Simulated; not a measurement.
**Run report: MoS2, single-point calculation**

MoS2 (6 atoms in the cell), computed with DFT LDA+D3(BJ), scalar-relativistic, plane waves, PAW, PAW set soft_1, no spin polarisation.

The structure derives from a Materials Project entry. Figures and captions count atoms from 1; the log counts them from 0 in places.

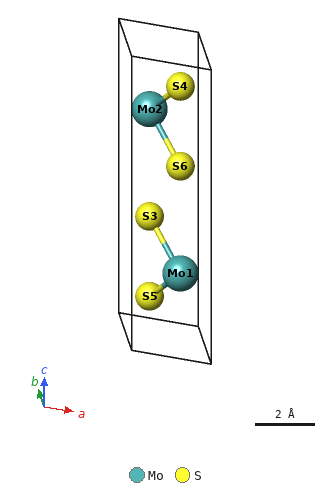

Fig. 1: The structure (ball-and-stick view of the cell of the calculation, seen at an oblique angle; atoms are numbered from 1 in the order of the input). Near neighbours in the crystal (not all of them lie inside the picture): Mo has 6 S at 2.28 Å; S has 3 Mo at 2.28 Å.

Input
```yaml
crystal:
  lattice:
    - [2.9306, 0.0, 0.0]
    - [-1.4653, 2.5379740483, 0.0]
    - [0.0, 0.0, 11.2806]
  atoms:
    - { symbol: Mo, position: [0.6666666667, 0.3333333333, 0.2499200407] }
    - { symbol: Mo, position: [0.3333333333, 0.6666666667, 0.7500799593] }
    - { symbol: S, position: [0.3333333333, 0.6666666667, 0.3856050829] }
    - { symbol: S, position: [0.6666666667, 0.3333333333, 0.8857676408] }
    - { symbol: S, position: [0.3333333333, 0.6666666667, 0.1142323592] }
    - { symbol: S, position: [0.6666666667, 0.3333333333, 0.6143949171] }
basis:
  ecutwfc: 420
kpoints:
  mp_grid: { grid: [12, 12, 4] }
hamiltonian:
  xc: lda
  pseudopotentials: { kind: paw, paw: { folder: soft_1 } }
  dispersion: d3bj
scf:
  occupations: { method: gaussian, width: 0.05 }
output:
  forces: true
  stress: true
  eigenvalues: true
  write_density: true
  write_potential: true
  elf: true
  volumetric_format: npy
```

Machine: 4 threads of Arm Neoverse N1, 98 GiB of memory available, shared host.

Run as:
```bash
dft run input.yaml --threads 4 --pin off --max-ram 8192MiB --backend cpu --events-out ev --progress --plain --runs-dir out
```

Log
```
Warning: [file] the record states the generating functional pbe (its physics header spells it `PBE`), which answers neither for hamiltonian.xc's functional nor for the lda family's — results may be inconsistent (PPs are generated against a specific XC)
Warning: [file] the record states the generating functional pbe (its physics header spells it `PBE`), which answers neither for hamiltonian.xc's functional nor for the lda family's — results may be inconsistent (PPs are generated against a specific XC)
Warning: the engine holds no damping parameters fitted to this dispersion correction and functional, so the run takes those fitted to pbe (hamiltonian.dispersion, under Limitations)
Engine: dft, aarch64-unknown-linux-gnu
Pseudopotentials: kind: paw
Pseudopotential: Mo, paw, valence charge 14, recommended cutoff 420 eV (normal), [file]
Pseudopotential: S, paw, valence charge 6, recommended cutoff 420 eV (normal), [file]
Functional definition: SPW92
  exchange = slater_x
  correlation = pw_c
Crystal: 6 atoms, lattice volume = 83.903 Å³
Basis set: ecut = 420 eV, 1609 PW (Γ)
Bands: 32, of which v1, the nominal top of the filled ones, is band 26 counted from 1 (25 counted from 0)
Symmetry: 12 space group operations
Space group: P-3m1 (ITA 164), of the structure as read, at distance tolerance 4.4e-5 Å
k-points: 69 of 576
Non-local potential: Mo, projectors of the file, l = 0: 3, l = 1: 2, l = 2: 2, l = 3: 1
Non-local potential: S, projectors of the file, l = 0: 2, l = 1: 2, l = 2: 1
PAW form: soft (Blöchl's): semilocal exchange-correlation on the pseudo side does not see the compensation charge
PAW frozen core: Mo, regenerated for the run's functional, and the local potential with it (the file was generated under x = pbe(κ = 0.804, μ = 0.2195149727645171), c = pbe(β = 0.06672455060314922))
PAW frozen core: S, regenerated for the run's functional, and the local potential with it (the file was generated under x = pbe(κ = 0.804, μ = 0.2195149727645171), c = pbe(β = 0.06672455060314922))
PAW one-centre angular grid: Mo, 590 points (default); XC on 64 Gauss nodes
PAW one-centre angular grid: S, 110 points (default); XC on 64 Gauss nodes
Initial density: superposition of atomic densities (chi_scale 0.1, normalization cell, long waves kept (reshape's long-wave potential 0.05 eV rms))
Initial wavefunctions: pseudopotential atomic-orbital guess
Functional: x = slater, c = lda
SCF iter   1: F=—  HF=-13173.705036 eV  |F-HF|=—  |Δ(HF+E_count)|=         —  Δρ=6.42e-2  dr2=5.82e0  ethr=3.10e-3  ⟨swp⟩=9.8  Hψ=12478  notcnv=0
preconditioner: auto → none  [insulator: Δε(μ)=0.145 eV  Ē_g=9.096 eV  σ=0.050 eV  W_gap=0.95  n_scr=14 (ndim 8)  ℏωp=24.3 eV  f_vac=0.000  D(μ)=0.02/eV (n_scr^D=0)  ε∞_Penn≈8.2]
SCF iter   2: F=—  HF=-13171.922771 eV  |F-HF|=—  |Δ(HF+E_count)|=    1.78e0  Δρ=2.55e-2  dr2=8.66e-1  ethr=3.10e-3  ⟨swp⟩=4.7  Hψ=6565  notcnv=0  defer=101
SCF iter   3: F=—  HF=-13171.752723 eV  |F-HF|=—  |Δ(HF+E_count)|=   1.70e-1  Δρ=1.32e-2  dr2=6.95e-2  ethr=1.66e-3  ⟨swp⟩=3.0  Hψ=3580  notcnv=0  defer=100
SCF iter   4: F=—  HF=-13171.733075 eV  |F-HF|=—  |Δ(HF+E_count)|=   1.96e-2  Δρ=1.34e-3  dr2=1.63e-3  ethr=1.34e-4  ⟨swp⟩=2.1  Hψ=3472  notcnv=0  defer=99
SCF iter   5: F=—  HF=-13171.732877 eV  |F-HF|=—  |Δ(HF+E_count)|=   1.98e-4  Δρ=2.64e-4  dr2=3.45e-5  ethr=3.14e-6  ⟨swp⟩=2.5  Hψ=3868  notcnv=0  defer=99
SCF iter   6: F=—  HF=-13171.732877 eV  |F-HF|=—  |Δ(HF+E_count)|=   4.64e-7  Δρ=4.32e-5  dr2=2.41e-6  ethr=6.64e-8  ⟨swp⟩=2.3  Hψ=3628  notcnv=0  defer=99
SCF iter   7: F=—  HF=-13171.732877 eV  |F-HF|=—  |Δ(HF+E_count)|=   3.73e-7  Δρ=1.23e-5  dr2=6.97e-7  ethr=4.64e-9  ⟨swp⟩=2.1  Hψ=3174  notcnv=0  defer=99
SCF iter   8: F=-13171.732877 eV  HF=-13171.732877 eV  |F-HF|=1.19e-8  |Δ(HF+E_count)|=   7.30e-8  Δρ=3.88e-6  dr2=1.58e-8  ethr=1.92e-10  ⟨swp⟩=17.2  Hψ=19040  notcnv=0
SCF 1 converged in 8 iterations: F = -13171.732877 eV  dr2 = 1.58e-8
  greatest PAW one-centre occupation: 0.998 electrons in one spin orbital (limit 2), on the Mo atom at site 1 (counted from 0), in its partial waves of l = 0
SCF converged after 8 iterations
Free energy (F): -13171.732877 eV
Harris-Foulkes:  -13171.732877 eV  (|F-HF|=1.19e-8)
Internal energy: -13171.732877 eV  (E = F + TS)
E sigma→0 (E₀):  -13171.732877 eV
Entropy (-TS):   -0.000000 eV (-0.000 meV/atom)
Fermi energy:    15.469252 eV
--- Per-component energies (eV) ---
  E_band       = -114.001715
  E_kinetic    = 1308.639761
  E_local      = -3274.503492  (includes V_loc(G=0)·N_el)
  E_nonlocal   = 451.850934
  E_hartree    = 1280.216331
  E_xc         = -718.216497
  E_vxc        = -789.960369  (∫ρ·V_xc dr)
  E_paw        = -8509.883410  (= ΣΔE_a)
  E_vpaw       = -370.456687  (= ΣTr[D̂ρ^β])
  E_aug_tail   = 0.000099  (compensation charges beyond the density's cutoff)
  E_ewald      = -3708.119660
  E_disp       = -3.275364  (pairwise vdW)
  E_core_change = 1.558422  (= ΣΔE_core)
  E_smearing   = -0.000000  (= −TS)
  E_closure    = -0.000000  (closes the sum)
  Σ components = -13171.732877   (vs F -13171.732877, Δ=0.00e0)
--- Forces (eV/Å), atoms counted from 1 ---
  atom   1  Mo     0.00000000     0.00000000     0.00092832
  atom   2  Mo     0.00000000    -0.00000000    -0.00092832
  atom   3  S      0.00000000     0.00000000     1.98572806
  atom   4  S      0.00000000    -0.00000000     1.98085450
  atom   5  S     -0.00000000     0.00000000    -1.98085450
  atom   6  S     -0.00000000    -0.00000000    -1.98572806
  max |Σ_I F_I| component: 1.85e-17 eV/Å
--- Stress (GPa, compression-positive) ---
       30.172154       0.000000       0.000000
       -0.000000      30.172154      -0.000000
        0.000000      -0.000000      25.438767
  P = ⅓ Tr σ = 28.5944 GPa (285.944 kbar)
--- Band table (eV; the first three rows and the last of 69) ---
  k-point 0: bands = ["-46.1258", "-46.1258", "-20.5969", "-20.5961", "-19.9670", "-19.9670", "-19.9670", "-19.9670", "-1.3484", "-0.6355", "0.0199", "1.2036", "6.6241", "8.4456", "10.3262", "11.4775", "11.4775", "11.4987", "11.4987", "12.8869", "12.8869", "12.9016", "12.9926", "12.9926", "14.2663", "15.3273", "17.7640", "17.7640", "17.8116", "17.8116", "17.9071", "17.9071"]
  k-point 1: bands = ["-46.1258", "-46.1258", "-20.5968", "-20.5962", "-19.9670", "-19.9670", "-19.9670", "-19.9670", "-1.2849", "-0.8300", "0.2748", "1.0607", "6.8297", "8.0454", "10.7812", "11.4804", "11.4804", "11.4954", "11.4954", "12.4638", "12.9022", "12.9022", "12.9769", "12.9769", "14.5560", "15.2382", "17.7584", "17.7584", "17.7720", "17.7720", "18.0060", "18.0060"]
  k-point 2: bands = ["-46.1258", "-46.1258", "-20.5965", "-20.5965", "-19.9670", "-19.9670", "-19.9670", "-19.9670", "-1.1030", "-1.0998", "0.7007", "0.7041", "7.3653", "7.3693", "11.4877", "11.4877", "11.4878", "11.4878", "11.6301", "11.6329", "12.9391", "12.9391", "12.9397", "12.9397", "14.9664", "14.9730", "17.7525", "17.7525", "17.7533", "17.7533", "18.1701", "18.1701"]
  k-point 68: bands = ["-45.9978", "-45.9978", "-20.6319", "-20.6319", "-20.5308", "-20.5308", "-20.3733", "-20.3733", "1.9499", "1.9499", "2.3372", "2.3372", "7.5183", "7.5199", "8.5466", "8.5466", "9.3476", "9.3497", "9.7580", "9.7580", "11.4539", "11.4539", "11.7124", "11.7124", "14.1439", "14.1454", "16.8400", "16.8400", "17.0572", "17.0615", "18.6349", "18.6349"]
```

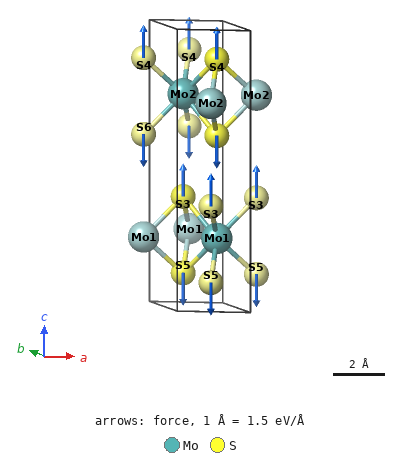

Fig. 2: Forces on the atoms as blue arrows (ball-and-stick view of the cell of the calculation, seen slightly off an axis; neighbours outside the cell are drawn fainter; atoms are numbered from 1 in the order of the input). The largest act on S3, S6 (1.99 eV/Å); S4, S5 (1.98 eV/Å). The geometry is not a stationary point of this energy.

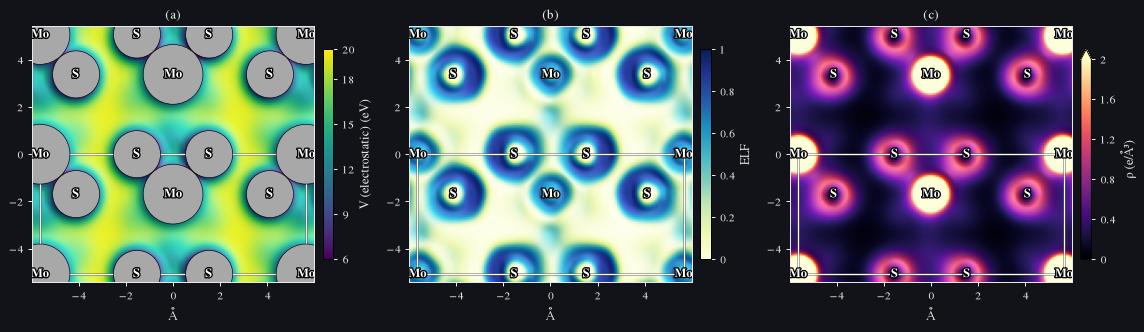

Fig. 3: (a) electrostatic potential (local pseudopotential plus Hartree) felt by an electron; (b) electron localisation function; (c) valence electron density on the (110) plane of the conventional cell. Grey discs, where drawn, cover atomic cores. Mo–S (2.28 Å): ρ at the midpoint is about 0.75 e/Å³; the ELF is about 0.45 at the midpoint. Away from the nuclei the density in this plane falls to 0.04 e/Å³ at its lowest. The strong features right at Mo lie inside the PAW spheres (semicore, d or f shells) and say nothing about bonding. Outside the cores the potential energy rises away from the atoms and is highest about 2.1 Å from the nearest atoms; outside the discs it spans about 13 eV, and its zero is arbitrary. Core electrons are frozen (PAW), so the fields are smoothed inside the atomic spheres.

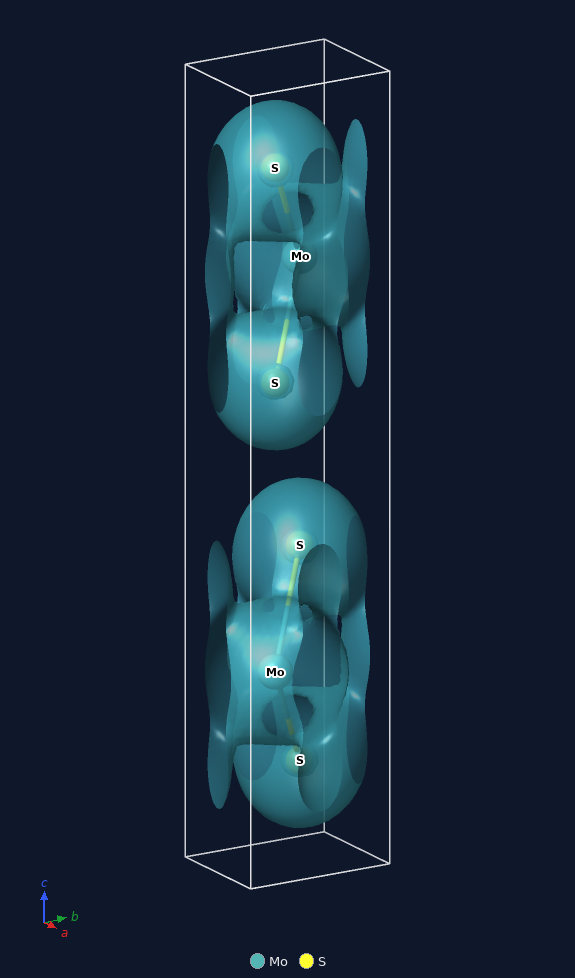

Fig. 4: Isosurface of the valence pseudo-density at 0.6 e/Å³ (cyan), seen slightly off an axis. Sticks mark near contacts. The outline is the cell set on symmetry axes. At this value the density is joined into sheets; it holds about 70 % of the electrons treated as valence (semicore included). On the grid the lowest density along these lines, outside the cores, is 0.75 e/Å³ (Mo–S, 2.28 Å).

Summary

```tsv
quantity	value
outcome	converged
space group (tolerance 0.01 Å)	P6₃/mmc (194)
electrons treated	52
free energy	−13171.7329 eV
Fermi energy	15.469 eV
gap on the k-point mesh	0.30 eV
pressure	28.59 GPa
largest force (length of the vector)	1.986 eV/Å
wall time	7.7 s (CPU time 28 s)
peak memory	0.45 GiB
```

Remarks

Notes on the run: the PAW datasets were made with another functional; the dispersion correction has no parameters fitted for this combination and takes those fitted for PBE. The cell is under a pressure of 29 GPa at this level, so it is not at its equilibrium volume.
